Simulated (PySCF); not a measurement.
# COS: a look at the electrons, part 3 of 4

For COS, the scripts below see where an electron leaves and enters, analyse its density (charges, bond critical points, surface potential), localise its valence orbitals, compute its lowest excited states and pull one bond apart with RHF, UHF and CASSCF.

PySCF 2.14.0; Gaussian basis, gas phase.

### Step 5. Localised orbitals (TPSS/def2-tzvp)

Contents of input.py:

```python
import numpy as np
from pyscf import gto, scf, dft, lo
from pyscf.data.elements import chemcore

def solve(mol, dm0=None, hcore=None):
    mf = (dft.UKS if mol.spin else dft.RKS)(mol, xc='tpss')
    mf.grids.level = 3
    mf = mf.density_fit(auxbasis='def2-universal-jkfit')
    mf.conv_tol, mf.max_cycle = 1e-8, 80
    if hcore is not None:
        mf.get_hcore = lambda *args: hcore
    mf.kernel(dm0)
    if not mf.converged:
        mf = mf.newton().run(mf.mo_coeff, mf.mo_occ, max_cycle=30)
    assert mf.converged, 'SCF not converged'
    return mf

mol = gto.M(atom='''
O     -1.66689    -0.00001     0.00000
C     -0.51281     0.00002     0.00000
S      1.02575     0.00000     0.00000
''', basis='def2-tzvp', charge=0, spin=0, verbose=4)
mf = solve(mol)
occ_all = mf.mo_coeff[:, mf.mo_occ > 0]
occ = occ_all[:, chemcore(mol):]
pm = lo.PM(mol, occ, pop_method='meta_lowdin')
loc = pm.kernel()
for _ in range(5):
    new, stable = pm.stability_jacobi(return_status=True)
    if stable:
        break
    loc = pm.kernel(new)
fock, s = mf.get_fock(), mf.get_ovlp()
ortho = lo.orth_ao(mol, 'meta_lowdin')
labels = mol.ao_labels(fmt=None)
vir = loc[:, :0]
both = np.hstack([loc, vir])
p = (ortho.T @ s @ both) ** 2
pop = np.array([p[[l[0] == a for l in labels]].sum(0) for a in range(mol.natm)])
spd = np.array([[p[[l[0] == a and l[2][-1] == k for l in labels]].sum(0) for k in 'spd'] for a in range(mol.natm)])
eps = np.einsum('pi,pq,qi->i', both, fock, both)
for i in np.argsort(eps):
    top = np.argsort(-pop[:, i])[:3]
    print('%3d %s %9.4f Eh ' % (i + 1, 'occ' if i < loc.shape[1] else 'vir', eps[i]), '  '.join('%s%d %.3f' % (mol.atom_symbol(a), a + 1, pop[a, i]) for a in top))
np.savez('result.npz', c=both, nocc=loc.shape[1], pop=pop, spd=spd, eps=eps, e=mf.e_tot)
```

Command:

```sh
OMP_NUM_THREADS=1 python input.py
```

The program printed:

```text
[ENV] PYSCF_TMPDIR <dir>
[ENV] PYSCF_MAX_MEMORY 1650
[INPUT] verbose = 4
[INPUT] num. atoms = 3
[INPUT] num. electrons = 30
[INPUT] charge = 0
[INPUT] spin (= nelec alpha-beta = 2S) = 0
[INPUT] symmetry False subgroup None
[INPUT] Mole.unit = angstrom
[INPUT] Symbol           X                Y                Z      unit          X                Y                Z       unit  Magmom
[INPUT]  1 O     -1.666890000000  -0.000010000000   0.000000000000 AA   -3.149965579776  -0.000018897261   0.000000000000 Bohr   0.0
[INPUT]  2 C     -0.512810000000   0.000020000000   0.000000000000 AA   -0.969070453938   0.000037794522   0.000000000000 Bohr   0.0
[INPUT]  3 S      1.025750000000   0.000000000000   0.000000000000 AA    1.938386572273   0.000000000000   0.000000000000 Bohr   0.0

nuclear repulsion = 80.1833478202629
number of shells = 35
number of NR pGTOs = 155
number of NR cGTOs = 99
basis = def2-tzvp
ecp = {}

******** <class 'pyscf.df.df_jk.DFRKS'> ********
method = DFRKS
initial guess = minao
damping factor = 0
level_shift factor = 0
DIIS = <class 'pyscf.scf.diis.CDIIS'>
diis_start_cycle = 1
diis_space = 8
diis_damp = 0
SCF conv_tol = 1e-08
SCF conv_tol_grad = None
SCF max_cycles = 80
direct_scf = False
XC library pyscf.dft.libxc version 7.0.0
    S. Lehtola, C. Steigemann, M. J.T. Oliveira, and M. A.L. Marques.,  SoftwareX 7, 1–5 (2018)
XC functionals = tpss
    J. Tao, J. P. Perdew, V. N. Staroverov, and G. E. Scuseria.,  Phys. Rev. Lett. 91, 146401 (2003)
    J. P. Perdew, J. Tao, V. N. Staroverov, and G. E. Scuseria.,  J. Chem. Phys. 120, 6898 (2004)
    J. Tao, J. P. Perdew, V. N. Staroverov, and G. E. Scuseria.,  Phys. Rev. Lett. 91, 146401 (2003)
    J. P. Perdew, J. Tao, V. N. Staroverov, and G. E. Scuseria.,  J. Chem. Phys. 120, 6898 (2004)
radial grids:
    Treutler-Ahlrichs [JCP 102, 346 (1995); DOI:10.1063/1.469408] (M4) radial grids

becke partition: Becke, JCP 88, 2547 (1988); DOI:10.1063/1.454033
pruning grids: <function nwchem_prune at 0x7a3632c57740>
grids dens level: 3
symmetrized grids: False
atomic radii adjust function: <function treutler_atomic_radii_adjust at 0x7a3632c57ce0>
small_rho_cutoff = 0
Set gradient conv threshold to 0.0001
Initial guess from minao.
tot grids = 47080
init E= -512.105392464223
  HOMO = -0.313156489548908  LUMO = -0.0854698606528189  gap/eV = 6.19567
cycle= 1 E= -511.562345896357  delta_E= 0.543  |g|= 0.677  |ddm|= 1.88
  HOMO = -0.236137219977453  LUMO = -0.00623320036664326  gap/eV = 6.25601
cycle= 2 E= -510.654091327421  delta_E= 0.908  |g|= 2.15  |ddm|= 1.32
  HOMO = -0.2530902070344  LUMO = -0.0487082403451323  gap/eV = 5.56152
cycle= 3 E= -511.619999224738  delta_E= -0.966  |g|= 0.276  |ddm|= 1.21
  HOMO = -0.280445297538896  LUMO = -0.0522660425082143  gap/eV = 6.20907
cycle= 4 E= -511.631685937896  delta_E= -0.0117  |g|= 0.203  |ddm|= 0.352
  HOMO = -0.282250701831974  LUMO = -0.0657642921849011  gap/eV = 5.89090
cycle= 5 E= -511.642719841325  delta_E= -0.011  |g|= 0.0493  |ddm|= 0.157
  HOMO = -0.27723103016242  LUMO = -0.0600986998018816  gap/eV = 5.90847
cycle= 6 E= -511.643334518754  delta_E= -0.000615  |g|= 0.0111  |ddm|= 0.0458
  HOMO = -0.277190246539343  LUMO = -0.0603289802258848  gap/eV = 5.90110
cycle= 7 E= -511.643373089012  delta_E= -3.86e-05  |g|= 0.000629  |ddm|= 0.00926
  HOMO = -0.277269199034084  LUMO = -0.0603901997237521  gap/eV = 5.90158
cycle= 8 E= -511.643373196634  delta_E= -1.08e-07  |g|= 0.000151  |ddm|= 0.000625
  HOMO = -0.277257477609063  LUMO = -0.0603734928341844  gap/eV = 5.90171
cycle= 9 E= -511.643373201214  delta_E= -4.58e-09  |g|= 2.31e-05  |ddm|= 0.000125
  HOMO = -0.277257063805595  LUMO = -0.0603726972997666  gap/eV = 5.90172
Extra cycle  E= -511.643373200153  delta_E= 1.06e-09  |g|= 7e-05  |ddm|= 6.2e-05
converged SCF energy = -511.643373200153

******** <class 'pyscf.lo.pipek.PipekMezey'> ********
conv_tol = 1e-06
conv_tol_grad = None
max_cycle = 100
max_stepsize = 0.05
max_iters = 20
kf_interval = 5
kf_trust_region = 5
ah_start_tol = 1000000000.0
ah_start_cycle = 1
ah_level_shift = 0
ah_conv_tol = 1e-12
ah_lindep = 1e-14
ah_max_cycle = 40
ah_trust_region = 3
init_guess = atomic
algorithm = ciah
pop_method = meta_lowdin
exponent = 2
Set conv_tol_grad to 0.000316228
Init f(x)= 5.1373815851847  |g|= 0.644597
macro= 1  f(x)= 5.3677224696849  delta_f= 0.230341  |g|= 0.381249  2 KF 8 Hx
macro= 2  f(x)= 5.4829897148236  delta_f= 0.115267  |g|= 0.338197  2 KF 8 Hx
macro= 3  f(x)= 5.5093266278445  delta_f= 0.0263369  |g|= 0.307088  2 KF 4 Hx
macro= 4  f(x)= 5.5102218255089  delta_f= 0.000895198  |g|= 0.0666005  1 KF 3 Hx
macro= 5  f(x)= 5.5102218380645  delta_f= 1.25555e-08  |g|= 0.000303246  1 KF 2 Hx
macro X = 5  f(x)= 5.5102218380645  |g|= 0.000303246  10 intor 8 KF 25 Hx
PipekMezey is stable in the Jacobi stability analysis
  1 occ   -0.9716 Eh  O1 0.602  C2 0.396  S3 0.001
  2 occ   -0.6876 Eh  C2 0.585  S3 0.415  O1 0.001
  3 occ   -0.5809 Eh  O1 0.992  C2 0.004  S3 0.003
  6 occ   -0.5315 Eh  S3 0.994  C2 0.004  O1 0.002
  4 occ   -0.4076 Eh  O1 0.742  C2 0.244  S3 0.015
  5 occ   -0.4076 Eh  O1 0.742  C2 0.244  S3 0.015
  8 occ   -0.3042 Eh  S3 0.775  C2 0.205  O1 0.021
  7 occ   -0.3042 Eh  S3 0.775  C2 0.205  O1 0.021
```

Run time: 9.2 s. Hardware: 1 thread of Intel Xeon Platinum 8259CL at 2.50GHz (Skylake/Cascade Lake), shared host; peak memory 0.34 GiB.

### Step 6. Analysis of result.npz

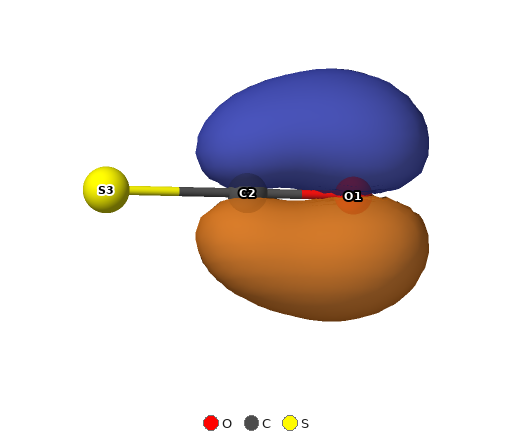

Pipek–Mezey orbitals, occupied; each surface holds about 85 % of the orbital's density. Energies are diagonal elements of the Fock matrix.

> What does this orbital represent?

π bond O1–C2 (O1 74 %, C2 24 %; −11.1 eV).

Pipek–Mezey orbitals, occupied:

- σ bond O1–C2 (O1 60 %, C2 40 %; −26.4 eV)
- σ bond C2–S3 (C2 58 %, S3 42 %; −18.7 eV)
- lone pair on O1 (sp0.7-type) (O1 99 %; −15.8 eV)
- lone pair on S3 (s-type) (S3 99 %; −14.5 eV)
- π bond O1–C2 (O1 74 %, C2 24 %; −11.1 eV)
- π bond O1–C2 (O1 74 %, C2 24 %; −11.1 eV)
- π bond S3–C2 (S3 78 %, C2 20 %; −8.3 eV)
- π bond S3–C2 (S3 78 %, C2 20 %; −8.3 eV)

### Step 7. Excited states (CAM-B3LYP/def2-svpd)

Contents of input.py:

```python
import numpy as np
from pyscf import gto, scf, dft, tdscf
from pyscf.scf import atom_ks, atom_hf
from scipy.linalg import block_diag

def solve(mol, dm0=None, hcore=None):
    mf = (dft.UKS if mol.spin else dft.RKS)(mol, xc='camb3lyp')
    mf.grids.level = 3
    mf = mf.density_fit(auxbasis='def2-universal-jkfit')
    mf.conv_tol, mf.max_cycle = 1e-8, 80
    if hcore is not None:
        mf.get_hcore = lambda *args: hcore
    mf.kernel(dm0)
    if not mf.converged:
        mf = mf.newton().run(mf.mo_coeff, mf.mo_occ, max_cycle=30)
    assert mf.converged, 'SCF not converged'
    return mf

mol = gto.M(atom='''
O     -1.66689    -0.00001     0.00000
C     -0.51281     0.00002     0.00000
S      1.02575     0.00000     0.00000
''', basis='def2-svpd', charge=0, spin=0, verbose=4)
mf = solve(mol)
td = mf.TDDFT()
td.nstates, td.singlet, td.conv_tol = 4, True, 1e-5
td.kernel()
td.analyze()
x, y = np.array([p[0] for p in td.xy]), np.array([p[1] + 0 * p[0] for p in td.xy])
f, mu = td.oscillator_strength(), td.transition_dipole()
nto = [td.get_nto(state=i + 1, verbose=4) for i in range(len(td.e))]
# spherically averaged free atoms, for the promolecule
atm = atom_ks.get_atm_nrks(mol, xc='camb3lyp')
pro = block_diag(*[(atm[a[0]][2] * atm[a[0]][3]) @ atm[a[0]][2].T for a in mol._atom])
np.savez('result.npz', e=td.e, f=f, ok=td.converged, w=[n[0] for n in nto], nto=[n[1] for n in nto], x=x, y=y, c=mf.mo_coeff, occ=mf.mo_occ, eps=mf.mo_energy, pro=pro, mu=mu)
```

Command:

```sh
OMP_NUM_THREADS=1 python input.py
```

The program printed:

```text
[ENV] PYSCF_TMPDIR <dir>
[ENV] PYSCF_MAX_MEMORY 1650
[INPUT] verbose = 4
[INPUT] num. atoms = 3
[INPUT] num. electrons = 30
[INPUT] charge = 0
[INPUT] spin (= nelec alpha-beta = 2S) = 0
[INPUT] symmetry False subgroup None
[INPUT] Mole.unit = angstrom
[INPUT] Symbol           X                Y                Z      unit          X                Y                Z       unit  Magmom
[INPUT]  1 O     -1.666890000000  -0.000010000000   0.000000000000 AA   -3.149965579776  -0.000018897261   0.000000000000 Bohr   0.0
[INPUT]  2 C     -0.512810000000   0.000020000000   0.000000000000 AA   -0.969070453938   0.000037794522   0.000000000000 Bohr   0.0
[INPUT]  3 S      1.025750000000   0.000000000000   0.000000000000 AA    1.938386572273   0.000000000000   0.000000000000 Bohr   0.0

nuclear repulsion = 80.1833478202629
number of shells = 28
number of NR pGTOs = 108
number of NR cGTOs = 70
basis = def2-svpd
ecp = {}

******** <class 'pyscf.df.df_jk.DFRKS'> ********
method = DFRKS
initial guess = minao
damping factor = 0
level_shift factor = 0
DIIS = <class 'pyscf.scf.diis.CDIIS'>
diis_start_cycle = 1
diis_space = 8
diis_damp = 0
SCF conv_tol = 1e-08
SCF conv_tol_grad = None
SCF max_cycles = 80
direct_scf = False
XC library pyscf.dft.libxc version 7.0.0
    S. Lehtola, C. Steigemann, M. J.T. Oliveira, and M. A.L. Marques.,  SoftwareX 7, 1–5 (2018)
XC functionals = camb3lyp
    T. Yanai, D. P. Tew, and N. C. Handy.,  Chem. Phys. Lett. 393, 51 (2004)
radial grids:
    Treutler-Ahlrichs [JCP 102, 346 (1995); DOI:10.1063/1.469408] (M4) radial grids

becke partition: Becke, JCP 88, 2547 (1988); DOI:10.1063/1.454033
pruning grids: <function nwchem_prune at 0x705037f93740>
grids dens level: 3
symmetrized grids: False
atomic radii adjust function: <function treutler_atomic_radii_adjust at 0x705037f93ce0>
small_rho_cutoff = 0
Set gradient conv threshold to 0.0001
[... 1 set-up line as earlier in the session ...]
tot grids = 47080
******** <class 'pyscf.df.df.DF'> ********
auxbasis = def2-universal-jkfit
******** <class 'pyscf.df.df.DF'> ********
auxbasis = auxmol.basis = def2-universal-jkfit
init E= -511.7689558997
  HOMO = -0.34379969346543  LUMO = -0.0354462845227854  gap/eV = 8.39072
cycle= 1 E= -511.208755156823  delta_E= 0.56  |g|= 0.668  |ddm|= 2.28
  HOMO = -0.359271071284434  LUMO = -0.0205672829449133  gap/eV = 9.21660
cycle= 2 E= -511.031016459616  delta_E= 0.178  |g|= 1.22  |ddm|= 1.17
  HOMO = -0.369311132422021  LUMO = -0.00274299784694324  gap/eV = 9.97483
cycle= 3 E= -511.298504504789  delta_E= -0.267  |g|= 0.114  |ddm|= 0.769
  HOMO = -0.371817935519888  LUMO = 0.00848534632765869  gap/eV = 10.34858
cycle= 4 E= -511.301595939301  delta_E= -0.00309  |g|= 0.0463  |ddm|= 0.161
  HOMO = -0.371491999538699  LUMO = 0.00676365770861345  gap/eV = 10.29286
cycle= 5 E= -511.302134891187  delta_E= -0.000539  |g|= 0.00418  |ddm|= 0.0456
  HOMO = -0.371005364525951  LUMO = 0.00730990912684106  gap/eV = 10.29448
cycle= 6 E= -511.302139089749  delta_E= -4.2e-06  |g|= 0.000634  |ddm|= 0.00711
  HOMO = -0.371154043625492  LUMO = 0.00716495364949751  gap/eV = 10.29458
cycle= 7 E= -511.302139216826  delta_E= -1.27e-07  |g|= 0.000173  |ddm|= 0.00122
  HOMO = -0.371116910915253  LUMO = 0.00718920869293615  gap/eV = 10.29423
cycle= 8 E= -511.302139225575  delta_E= -8.75e-09  |g|= 3.25e-05  |ddm|= 0.000285
  HOMO = -0.371125067560246  LUMO = 0.00718782348161178  gap/eV = 10.29442
Extra cycle  E= -511.302139225359  delta_E= 2.17e-10  |g|= 4.6e-05  |ddm|= 0.000108
converged SCF energy = -511.302139225359

******** <class 'pyscf.tdscf.rks.TDDFT'> for <class 'pyscf.df.df_jk.DFRKS'> ********
nstates = 4 singlet
deg_eia_thresh = 1.000e-03
wfnsym = None
conv_tol = 1e-05
eigh lindep = 1e-12
eigh level_shift = 0
eigh max_cycle = 100

Excitation energies (eV)
[5.61146994 5.88580405 5.88580469 7.66327904]

** Singlet excitation energies and oscillator strengths **
Excited State   1:      5.61147 eV    220.95 nm  f=0.0000
      14 -> 16       -0.49613
      15 -> 17        0.49613
Excited State   2:      5.88580 eV    210.65 nm  f=0.0000
      14 -> 17       -0.49716
      15 -> 16        0.49716
Excited State   3:      5.88580 eV    210.65 nm  f=0.0000
      14 -> 16        0.49716
      15 -> 17        0.49716
Excited State   4:      7.66328 eV    161.79 nm  f=0.0527
      14 -> 18        0.69286

** Transition electric dipole moments (AU) **
state          X           Y           Z        Dip. S.      Osc.
  1        -0.0000      0.0000     -0.0000      0.0000      0.0000
  2        -0.0000      0.0000      0.0000      0.0000      0.0000
  3         0.0000     -0.0000      0.0000      0.0000      0.0000
  4         0.0000     -0.0000     -0.5300      0.2809      0.0527

** Transition velocity dipole moments (imaginary part, AU) **
state          X           Y           Z        Dip. S.      Osc.
  1         0.0000      0.0000     -0.0000      0.0000      0.0000
  2        -0.0000      0.0000      0.0000      0.0000      0.0000
  3         0.0000     -0.0000      0.0000      0.0000      0.0000
  4         0.0000     -0.0000     -0.1514      0.0229      0.0543

** Transition magnetic dipole moments (imaginary part, AU) **
state          X           Y           Z
  1         0.0000     -0.0000     -0.0000
  2        -0.0000      0.0000     -0.0000
  3        -0.0000      0.0000      0.0000
  4         0.0000     -0.6953      0.0000
State 1: 5.61147 eV  NTO largest component 0.4996831538473222
    occ-NTO: 0.999885 (MO #14)
    vir-NTO: 0.991016 (MO #16)
State 2: 5.8858 eV  NTO largest component 0.49952858268957284
    occ-NTO: 0.999929 (MO #15)
    vir-NTO: 0.994346 (MO #16)
State 3: 5.8858 eV  NTO largest component 0.49952859892887796
    occ-NTO: 0.999930 (MO #15)
    vir-NTO: 0.994347 (MO #17)
State 4: 7.66328 eV  NTO largest component 0.9975638498926773
    occ-NTO: 0.999999 (MO #14)
    vir-NTO: 0.980857 (MO #18)
Spherically averaged atomic KS for {'C', 'S', 'O'}

******** <class 'pyscf.scf.atom_ks.AtomSphAverageRKS'> ********
method = AtomSphAverageRKS
initial guess = vsap
damping factor = 0
level_shift factor = 0
diis_start_cycle = 1
diis_space = 12
SCF conv_tol = 1e-09
SCF conv_tol_grad = None
SCF max_cycles = 50
direct_scf = True
direct_scf_tol = 1e-13
XC library pyscf.dft.libxc version 7.0.0
    S. Lehtola, C. Steigemann, M. J.T. Oliveira, and M. A.L. Marques.,  SoftwareX 7, 1–5 (2018)
XC functionals = camb3lyp
    T. Yanai, D. P. Tew, and N. C. Handy.,  Chem. Phys. Lett. 393, 51 (2004)
radial grids:
    Treutler-Ahlrichs [JCP 102, 346 (1995); DOI:10.1063/1.469408] (M4) radial grids

becke partition: Becke, JCP 88, 2547 (1988); DOI:10.1063/1.454033
pruning grids: <function nwchem_prune at 0x705037f93740>
grids dens level: 3
symmetrized grids: False
atomic radii adjust function: <function treutler_atomic_radii_adjust at 0x705037f93ce0>
User specified grid scheme (100, 434)
small_rho_cutoff = 0
Set gradient conv threshold to 3.16228e-05
tot grids = 24752
init E= 5.44706330461754
cycle= 1 E= 5.44558038833573  delta_E= -0.00148  |g|=    0  |ddm|= 0.151
cycle= 2 E= 5.44517646166526  delta_E= -0.000404  |g|=    0  |ddm|= 0.0908
cycle= 3 E= 5.44421194026063  delta_E= -0.000965  |g|=    0  |ddm|= 0.0466
cycle= 4 E= 5.44420901560281  delta_E= -2.92e-06  |g|=    0  |ddm|= 0.00763
cycle= 5 E= 5.44420238552119  delta_E= -6.63e-06  |g|=    0  |ddm|= 0.00388
cycle= 6 E= 5.44420236483212  delta_E= -2.07e-08  |g|=    0  |ddm|= 0.000645
cycle= 7 E= 5.44420231800534  delta_E= -4.68e-08  |g|=    0  |ddm|= 0.000326
cycle= 8 E= 5.44420231786043  delta_E= -1.45e-10  |g|=    0  |ddm|= 5.42e-05
Extra cycle  E= 5.44420231776009  delta_E= -1e-10  |g|=    0  |ddm|= 4.56e-05
Atomic HF for atom  O  converged. SCF energy = 5.44420231776009

******** <class 'pyscf.scf.atom_ks.AtomSphAverageRKS'> ********
method = AtomSphAverageRKS
initial guess = vsap
damping factor = 0
level_shift factor = 0
diis_start_cycle = 1
diis_space = 12
SCF conv_tol = 1e-09
SCF conv_tol_grad = None
SCF max_cycles = 50
direct_scf = True
direct_scf_tol = 1e-13
XC library pyscf.dft.libxc version 7.0.0
    S. Lehtola, C. Steigemann, M. J.T. Oliveira, and M. A.L. Marques.,  SoftwareX 7, 1–5 (2018)
XC functionals = camb3lyp
    T. Yanai, D. P. Tew, and N. C. Handy.,  Chem. Phys. Lett. 393, 51 (2004)
radial grids:
    Treutler-Ahlrichs [JCP 102, 346 (1995); DOI:10.1063/1.469408] (M4) radial grids

becke partition: Becke, JCP 88, 2547 (1988); DOI:10.1063/1.454033
pruning grids: <function nwchem_prune at 0x705037f93740>
grids dens level: 3
symmetrized grids: False
atomic radii adjust function: <function treutler_atomic_radii_adjust at 0x705037f93ce0>
User specified grid scheme (100, 434)
small_rho_cutoff = 0
Set gradient conv threshold to 3.16228e-05
tot grids = 24752
init E= 42.6120132344095
cycle= 1 E= 42.5927212630881  delta_E= -0.0193  |g|=    0  |ddm|= 0.466
cycle= 2 E= 42.5889825135343  delta_E= -0.00374  |g|=    0  |ddm|= 0.232
cycle= 3 E= 42.5880868074941  delta_E= -0.000896  |g|=    0  |ddm|= 0.106
cycle= 4 E= 42.587872209354  delta_E= -0.000215  |g|=    0  |ddm|= 0.0537
cycle= 5 E= 42.5878198921318  delta_E= -5.23e-05  |g|=    0  |ddm|= 0.0261
cycle= 6 E= 42.5878072154588  delta_E= -1.27e-05  |g|=    0  |ddm|= 0.0129
cycle= 7 E= 42.5878041333595  delta_E= -3.08e-06  |g|=    0  |ddm|= 0.00636
cycle= 8 E= 42.5878033852153  delta_E= -7.48e-07  |g|=    0  |ddm|= 0.00314
cycle= 9 E= 42.587803203465  delta_E= -1.82e-07  |g|=    0  |ddm|= 0.00155
cycle= 10 E= 42.5878031593291  delta_E= -4.41e-08  |g|=    0  |ddm|= 0.000762
cycle= 11 E= 42.5878031486091  delta_E= -1.07e-08  |g|=    0  |ddm|= 0.000375
cycle= 12 E= 42.5878031460056  delta_E= -2.6e-09  |g|=    0  |ddm|= 0.000185
cycle= 13 E= 42.5878031451848  delta_E= -8.21e-10  |g|=    0  |ddm|= 5.31e-05
Extra cycle  E= 42.5878031451739  delta_E= -1.09e-11  |g|=    0  |ddm|= 1.2e-05
Atomic HF for atom  C  converged. SCF energy = 42.5878031451739

******** <class 'pyscf.scf.atom_ks.AtomSphAverageRKS'> ********
method = AtomSphAverageRKS
initial guess = vsap
damping factor = 0
level_shift factor = 0
diis_start_cycle = 1
diis_space = 12
SCF conv_tol = 1e-09
SCF conv_tol_grad = None
SCF max_cycles = 50
direct_scf = True
direct_scf_tol = 1e-13
XC library pyscf.dft.libxc version 7.0.0
    S. Lehtola, C. Steigemann, M. J.T. Oliveira, and M. A.L. Marques.,  SoftwareX 7, 1–5 (2018)
XC functionals = camb3lyp
    T. Yanai, D. P. Tew, and N. C. Handy.,  Chem. Phys. Lett. 393, 51 (2004)
radial grids:
    Treutler-Ahlrichs [JCP 102, 346 (1995); DOI:10.1063/1.469408] (M4) radial grids

becke partition: Becke, JCP 88, 2547 (1988); DOI:10.1063/1.454033
pruning grids: <function nwchem_prune at 0x705037f93740>
grids dens level: 3
symmetrized grids: False
atomic radii adjust function: <function treutler_atomic_radii_adjust at 0x705037f93ce0>
User specified grid scheme (100, 434)
small_rho_cutoff = 0
Set gradient conv threshold to 3.16228e-05
tot grids = 23744
init E= -317.646161853953
cycle= 1 E= -317.647796594032  delta_E= -0.00163  |g|=    0  |ddm|= 0.145
cycle= 2 E= -317.647943090392  delta_E= -0.000146  |g|=    0  |ddm|= 0.059
cycle= 3 E= -317.64798062121  delta_E= -3.75e-05  |g|=    0  |ddm|= 0.0292
cycle= 4 E= -317.647990175294  delta_E= -9.55e-06  |g|=    0  |ddm|= 0.0147
cycle= 5 E= -317.647992475949  delta_E= -2.3e-06  |g|=    0  |ddm|= 0.00733
cycle= 6 E= -317.647993095929  delta_E= -6.2e-07  |g|=    0  |ddm|= 0.00367
cycle= 7 E= -317.647993234041  delta_E= -1.38e-07  |g|=    0  |ddm|= 0.0018
cycle= 8 E= -317.647993271531  delta_E= -3.75e-08  |g|=    0  |ddm|= 0.0009
cycle= 9 E= -317.647993279803  delta_E= -8.27e-09  |g|=    0  |ddm|= 0.000441
cycle= 10 E= -317.647993282049  delta_E= -2.25e-09  |g|=    0  |ddm|= 0.00022
cycle= 11 E= -317.647993282705  delta_E= -6.56e-10  |g|=    0  |ddm|= 6.12e-05
Extra cycle  E= -317.647993282716  delta_E= -1.05e-11  |g|=    0  |ddm|= 1.54e-05
Atomic HF for atom  S  converged. SCF energy = -317.647993282716
```

It took 64 s on 1 thread of Intel Xeon Platinum 8259CL at 2.50GHz (Skylake/Cascade Lake), shared host; peak memory 0.36 GiB.

### Step 8. Post-processing

Full linear response singlet states:

```csv
state,energy (eV),f,leading pair's weight
S1,5.61,0.000,0.50
S2,5.89,0.000,0.50
S3,5.89,0.000,0.50
S4,7.66,0.053,1.00
```

(Continued in part 4 of 4.)
